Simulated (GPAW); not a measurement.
# Energy-loss spectra of BN at finite momentum

What would EELS show for BN at finite q? The cell comes from an older database entry, whose edges can differ from later determinations, mostly by under a per cent.

Method: DFT, PBE, plane-wave PAW (GPAW data sets), scalar-relativistic, RPA, finite momentum transfer, in GPAW 26.7.0.

The database entry behind the starting cell differs from later determinations by our own check (about 0.3 % short, minor phase), so it need not match the best structure at ambient conditions.

## 1. Starting point

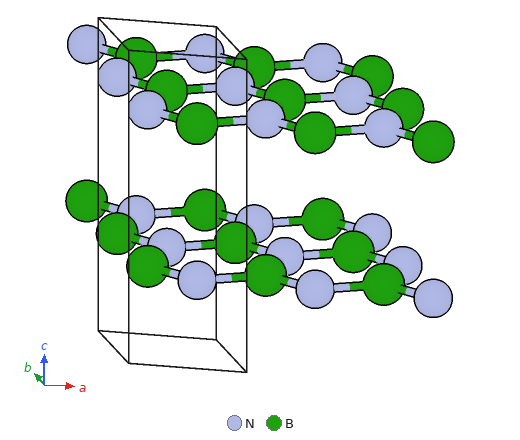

Start, viewed slightly off an axis; nitrogen light blue, boron green. 3×3×1 cells are drawn.

## 2. Ground state

First the ground state: is it a metal or has it a gap?

This step: DFT, PBE, plane-wave PAW (GPAW data sets), scalar-relativistic, ground state (GPAW 26.7.0).

The input, gs.py:

```python
from ase import Atoms
from ase.dft.bandgap import bandgap
from gpaw import GPAW, PW, FermiDirac

atoms = Atoms(['N', 'N', 'B', 'B'],
              cell=[[2.498240000000, 0.000000000000, 0.000000000000],
                    [-1.249120000000, 2.163539304800, 0.000000000000],
                    [0.000000000000, 0.000000000000, 6.635700000000]],
              scaled_positions=[[0.666666666700, 0.333333333300, 0.250000000000],
                                [0.333333333300, 0.666666666700, 0.750000000000],
                                [0.666666666700, 0.333333333300, 0.750000000000],
                                [0.333333333300, 0.666666666700, 0.250000000000]],
              pbc=[True, True, True])
atoms.calc = GPAW(mode=PW(500), xc='PBE', kpts={'size': (12, 12, 4), 'gamma': True},
                  occupations=FermiDirac(0.05), maxiter=150, txt='gs.txt')
print('energy (eV)', atoms.get_potential_energy())
print('Fermi level (eV)', atoms.calc.get_fermi_level())
print('valence electrons', atoms.calc.get_number_of_electrons())
print('gap (eV)', bandgap(atoms.calc, output=None)[0])
print('direct gap (eV)', bandgap(atoms.calc, direct=True, output=None)[0])
atoms.calc.write('gs.gpw')
```

Launch:

```bash
$ OMP_NUM_THREADS=1 python gs.py
```

Numbers of over 12 decimals in the logs are rounded to 6 here.

What it wrote:

```text
__  _  _
 | _ |_)|_||  |
 |__||  | ||/\| - 26.7.0

Versions:
  Python: 3.12.14
  ASE:    3.29.0
  Numpy:  2.5.5
  Scipy:  1.18.1
  Libxc:  7.0.0

Input parameters:
  mode=PW(ecut=500.0),
  kpts=MonkhorstPack(size=(12, 12, 4), gamma=True),
  maxiter=150,
  occupations=Occupations(name='fermi-dirac', width=0.05, fixmagmom=False),
  xc=XC(name='PBE')

Diagonalizing LCAO Hamiltonian
Converting LCAO to pw mode

        N B

[...]
|         12 |        16.364 |     0.000 |
|         13 |        17.296 |     0.000 |

Gap: 4.258 eV
Transition (v -> c):
  (s=0, k=35, n=7, [0.33, 0.33, 0.50]) -> (s=0, k=66, n=8, [0.50, 0.50, 0.00])
Direct/indirect transitions are different
Direct gap: 4.631 eV
Transition at: (s=0, k=35, n=7, [0.33, 0.33, 0.50])

--- standard output ---
energy (eV) -33.990648
Fermi level (eV) 5.126945
valence electrons 16.0
gap (eV) 4.257603
direct gap (eV) 4.630890
[key lines of the parts left out:]
Converged in 9 steps
Free energy:     -33.990648
dipole moment: (0.000000, 0.000000, 0.000001)  # |e|*Ang
```

Run time: 16 s. Hardware: 1 thread of Arm Neoverse V1, shared host; peak memory 0.15 GiB.

Read-outs, printed or worked out from the files:

```
energy                 : -33.99 eV
Fermi energy           : 5.127 eV
gap on the k-mesh      : 4.258 eV
direct gap on the mesh : 4.631 eV
electrons              : 16
```

There is a gap, 4.26 eV on this mesh (points off the mesh can give less).

## 3. Bands for the response

The response needs many more empty bands than the density does.

This step: DFT, PBE, plane-wave PAW (GPAW data sets), scalar-relativistic, bands at fixed density (GPAW 26.7.0).

The input, nscf.py:

```python
from ase.dft.bandgap import bandgap
from gpaw import GPAW, FermiDirac

calc = GPAW('gs.gpw').fixed_density(kpts={'size': (18, 18, 6), 'gamma': True}, nbands=46, convergence={'bands': 40},
                                    occupations=FermiDirac(0.001), txt='nscf.txt')
print('gap (eV)', bandgap(calc, output=None)[0])
print('direct gap (eV)', bandgap(calc, direct=True, output=None)[0])
print('top band over the Fermi level (eV)', min(calc.get_eigenvalues(kpt=k)[39] for k in range(len(calc.get_ibz_k_points()))) - calc.get_fermi_level())
calc.write('full.gpw', mode='all')
```

Launch:

```bash
$ OMP_NUM_THREADS=1 python nscf.py
```

What it wrote:

```text
Diagonalizing LCAO Hamiltonian
Converting LCAO to pw mode
convergence criteria:
- Maximum integral of absolute [eigenst]ate change: 4e-08 eV^2 / valence electron
maximum number of iterations: 150

SCF iterations
|iter     |      energy | eigst |  dens |
|iter:   1||             | +3.69 |       |
|iter:   2||             | +2.45 |       |
|iter:   3||             | +1.44 |       |
[...]
|iter:  12||             | -6.55 |       |
|iter:  13||             | -7.22 |       |
|iter:  14||             | -7.71c|       |
SCF steps: 14
  __  _  _
 | _ |_)|_||  |
 |__||  | ||/\| - 26.7.0

Versions:
  Python: 3.12.14
  ASE:    3.29.0
  Numpy:  2.5.5
  Scipy:  1.18.1
  Libxc:  7.0.0

Input parameters:
  mode=PW(ecut=500.0),
  convergence={'bands': 40},
  gpts=array([14, 14, 35]),
  kpts=MonkhorstPack(size=(18, 18, 6), gamma=True),
  maxiter=150,
  nbands=46,
  occupations=Occupations(name='fermi-dirac', width=0.001, fixmagmom=False),
  parallel={},
  xc=XC(name='PBE')

--- standard output ---
gap (eV) 4.220983
direct gap (eV) 4.630890
top band over the Fermi level (eV) 41.394101
```

It took 3.2 min on 1 thread; peak memory 0.32 GiB.

Numbers from this step:

- gap on the k-mesh: 4.221 eV

## 4. Loss at finite momentum

The inverse dielectric function at finite momentum is what electrons and inelastic X-rays measure.

This step: DFT, PBE, plane-wave PAW (GPAW data sets), scalar-relativistic, RPA, finite momentum transfer (GPAW 26.7.0).

The input, eels.py:

```python
import numpy as np
from gpaw.response.df import DielectricFunction

df = DielectricFunction('full.gpw', frequencies={'type': 'nonlinear', 'domega0': 0.03, 'omega2': 8},
                        ecut=60,
                        eta=0.2,
                        nbands=40,
                        txt='df.txt')
for i, q_c in enumerate([[0.0555555556, 0.0000000000, 0.0000000000], [0.1111111111, 0.0000000000, 0.0000000000], [0.1666666667, 0.0000000000, 0.0000000000], [0.2222222222, 0.0000000000, 0.0000000000], [0.3333333333, 0.0000000000, 0.0000000000], [0.3888888889, 0.0000000000, 0.0000000000]]):
    df.get_eels_spectrum(xc='RPA', q_c=np.array(q_c), filename=f'eels_{i}.csv')
```

Launch:

```bash
$ OMP_NUM_THREADS=1 python eels.py
```

What it wrote:

```text
Using integrator: PointIntegrator
NonLinearFrequencyDescriptor(from 0.000 to 68.379 eV, 503 points)
Nonperiodic BCs:  [False False False]
Using integrator: PointIntegrator
NonLinearFrequencyDescriptor(from 0.000 to 68.379 eV, 503 points)
Nonperiodic BCs:  [False False False]

Calculating chi0 body with:
    Ground state adapter containing:
    Number of spins: 1
    Number of kpoints: 1944
    Number of irreducible kpoints: 202
    Number of completely occupied states: 8
    Number of partially occupied states: 8

    Linear response parametrization:
    q_c: [0.0555555556, 0.0, 0.0]
    Number of frequency points: 503
    Planewave cutoff: 60.0
    Number of bands: 40
    Number of planewaves: 41
    Broadening (eta): 0.2

Integrating chi0 body.

Symmetries of q_c:
    Direct symmetries (Uq -> q): 2
    Indirect symmetries (TUq -> q): 0
In total 2 allowed symmetries.

1026 groups of equivalent kpoints. 47.222222% reduction.

Integral kind: spectral function
```

Elapsed: 3.9 min, on 1 thread; peak memory 0.26 GiB.

Read-outs, printed or worked out from the files:

| Quantity | Value |
| --- | --- |
| centre of weight of the strongest loss peak in the window | 27.01 eV |

The loss function −Im 1/ε(q,E) has structure finer than the step of the table below, so its rows give means over 2.5 eV, whole bins alone (the curve runs from 0 to 36 eV). Peaks (eV: height): q = 0.16 Å⁻¹ 7.79: 0.519, 27.12: 2.63; q = 0.32 Å⁻¹ 8.45: 0.558, 27.64: 2.39; q = 0.48 Å⁻¹ 8.77: 0.581, 28.55: 2.17; q = 0.65 Å⁻¹ 9.15: 0.616, 28.18: 2.01; q = 0.97 Å⁻¹ 10.24: 0.524, 27.82: 1.56.

The momentum lies along (0.87, 0.50, 0.00). Table of loss function −Im 1/ε(q,E) by energy loss; means over each step:

```tsv
energy loss (eV)	q = 0.16 Å⁻¹	q = 0.32 Å⁻¹	q = 0.48 Å⁻¹	q = 0.65 Å⁻¹	q = 0.97 Å⁻¹	q = 1.13 Å⁻¹
2.5	0.00425	0.00393	0.00356	0.00321	0.00262	0.00236
5.0	0.0522	0.0463	0.0419	0.0365	0.0265	0.0218
7.5	0.382	0.355	0.291	0.208	0.163	0.158
10.0	0.179	0.212	0.279	0.357	0.333	0.278
12.5	0.0703	0.0751	0.0811	0.0906	0.139	0.170
15.0	0.197	0.181	0.162	0.147	0.139	0.135
17.5	0.370	0.353	0.324	0.288	0.214	0.190
20.0	0.594	0.556	0.487	0.413	0.310	0.287
22.5	1.04	0.977	0.893	0.792	0.532	0.414
25.0	1.82	1.70	1.53	1.33	0.887	0.699
27.5	2.41	2.28	2.08	1.87	1.44	1.23
30.0	1.35	1.39	1.41	1.36	1.14	1.04
32.5	0.614	0.705	0.840	0.970	1.12	1.03
```

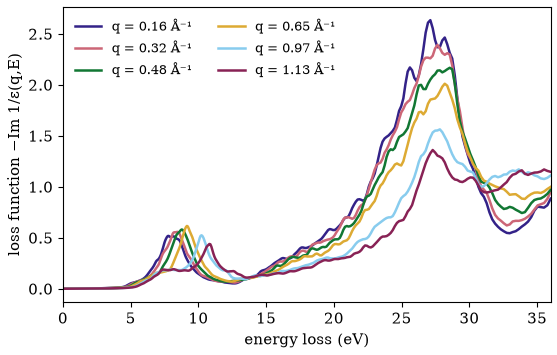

Loss function −Im 1/ε(q,E), plotted against energy loss.

## 5. Loss with ALDA

The adiabatic LDA kernel adds short-range exchange and correlation to the response; in crystals it binds no excitons.

This step: DFT, PBE, plane-wave PAW (GPAW data sets), scalar-relativistic, linear-response TDDFT with the ALDA kernel, finite momentum transfer (GPAW 26.7.0).

eels.py, as its differences from that of step 4:

```diff
@@ -9,2 +9,2 @@
 for i, q_c in enumerate([[0.0555555556, 0.0000000000, 0.0000000000], [0.1111111111, 0.0000000000, 0.0000000000], [0.1666666667, 0.0000000000, 0.0000000000], [0.2222222222, 0.0000000000, 0.0000000000], [0.3333333333, 0.0000000000, 0.0000000000], [0.3888888889, 0.0000000000, 0.0000000000]]):
-    df.get_eels_spectrum(xc='RPA', q_c=np.array(q_c), filename=f'eels_{i}.csv')
+    df.get_eels_spectrum(xc='ALDA', q_c=np.array(q_c), filename=f'eels_{i}.csv')
```

Launch:

```bash
$ OMP_NUM_THREADS=1 python eels.py
```

What it wrote:

```text
Using integrator: PointIntegrator
NonLinearFrequencyDescriptor(from 0.000 to 68.379 eV, 503 points)
Nonperiodic BCs:  [False False False]
Using integrator: PointIntegrator
NonLinearFrequencyDescriptor(from 0.000 to 68.379 eV, 503 points)
Nonperiodic BCs:  [False False False]

Calculating chi0 body with:
    Ground state adapter containing:
    Number of spins: 1
    Number of kpoints: 1944
    Number of irreducible kpoints: 202
    Number of completely occupied states: 8
    Number of partially occupied states: 8

    Linear response parametrization:
    q_c: [0.0555555556, 0.0, 0.0]
    Number of frequency points: 503
    Planewave cutoff: 60.0
    Number of bands: 40
    Number of planewaves: 41
    Broadening (eta): 0.2

Integrating chi0 body.

Symmetries of q_c:
    Direct symmetries (Uq -> q): 2
    Indirect symmetries (TUq -> q): 0
In total 2 allowed symmetries.

1026 groups of equivalent kpoints. 47.222222% reduction.

Integral kind: spectral function
```

It took 4.1 min on 1 thread; peak memory 0.36 GiB.

Numbers from this step:

```
centre of weight of the strongest loss peak in the window : 26.96 eV
```

The loss function −Im 1/ε(q,E) has structure finer than the step of the table below, so its rows give means over 5 eV, whole bins alone (the curve runs from 0 to 36 eV). Peaks (eV: height): q = 0.16 Å⁻¹ 7.8: 0.530, 27.1: 2.65; q = 0.32 Å⁻¹ 8.2: 0.575, 27.6: 2.40; q = 0.48 Å⁻¹ 8.7: 0.603, 27.6: 2.16; q = 0.65 Å⁻¹ 9.1: 0.654, 28.2: 2.01; q = 0.97 Å⁻¹ 10.2: 0.575, 27.3: 1.66.

The momentum lies along (0.87, 0.50, 0.00). Loss function −Im 1/ε(q,E) against energy loss; means over each step:

```tsv
energy loss (eV)	q = 0.16 Å⁻¹	q = 0.32 Å⁻¹	q = 0.48 Å⁻¹	q = 0.65 Å⁻¹	q = 0.97 Å⁻¹	q = 1.13 Å⁻¹
5	0.0959	0.0814	0.0649	0.0612	0.0595	0.0563
10	0.230	0.250	0.271	0.279	0.278	0.263
15	0.197	0.190	0.182	0.170	0.156	0.159
20	0.614	0.579	0.534	0.478	0.367	0.331
25	1.86	1.74	1.58	1.41	1.05	0.887
30	1.45	1.48	1.48	1.43	1.27	1.13
```

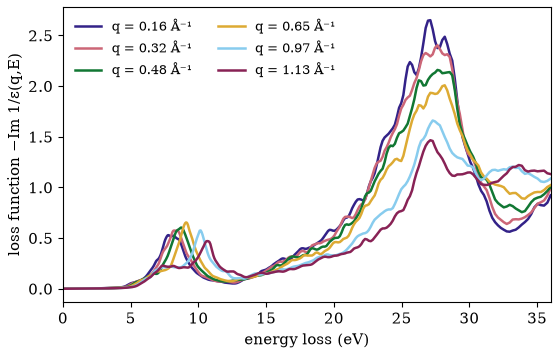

Loss function −Im 1/ε(q,E) against energy loss.

The centre of weight of the strongest loss peak stays at 27.0 eV, at about the same cost with the bands' step included (this step alone took 4.1 min, against 3.9 min).

## 6. Outcome

* centre of weight of the strongest loss peak in the window (loss at finite momentum, q = 0.16 per Å): 27.0 eV
* centre of weight of the strongest loss peak in the window (loss with ALDA, q = 0.16 per Å): 27.0 eV

The centre of weight of the loss peak changes by under 1 % in “loss with ALDA”. At q = 0.16 Å⁻¹ the loss function has distinct maxima near 7.8 eV, 25.6 eV and 27.1 eV. Loss at finite momentum: the centre of weight of the main loss peak, taken over the points above half height, moves from 27.0 eV at q = 0.16 Å⁻¹ to 27.6 eV at 0.65 Å⁻¹. Loss with ALDA: the centre of weight of the main loss peak, taken over the points above half height, moves from 27.0 eV at q = 0.16 Å⁻¹ to 27.5 eV at 0.65 Å⁻¹. Heights and fine structure depend on the k-mesh and the broadening typed. The window ends at 36 eV, and stronger loss can lie above it. Excitons are missing, and the PBE gap sets the onset of loss too low as a rule.

[Machine, clock and banner lines and Python warnings are left out of the logs.]

[Logs are printed without paths, hosts, clocks, repeated set-up lines and the standing remarks that a program may print on its own settings, such as how far it seeks lower states.]

[Hosts, paths, dates, database ids (printed as entryN), source tags and the programs' standing remarks are cut or masked in the printed files.]
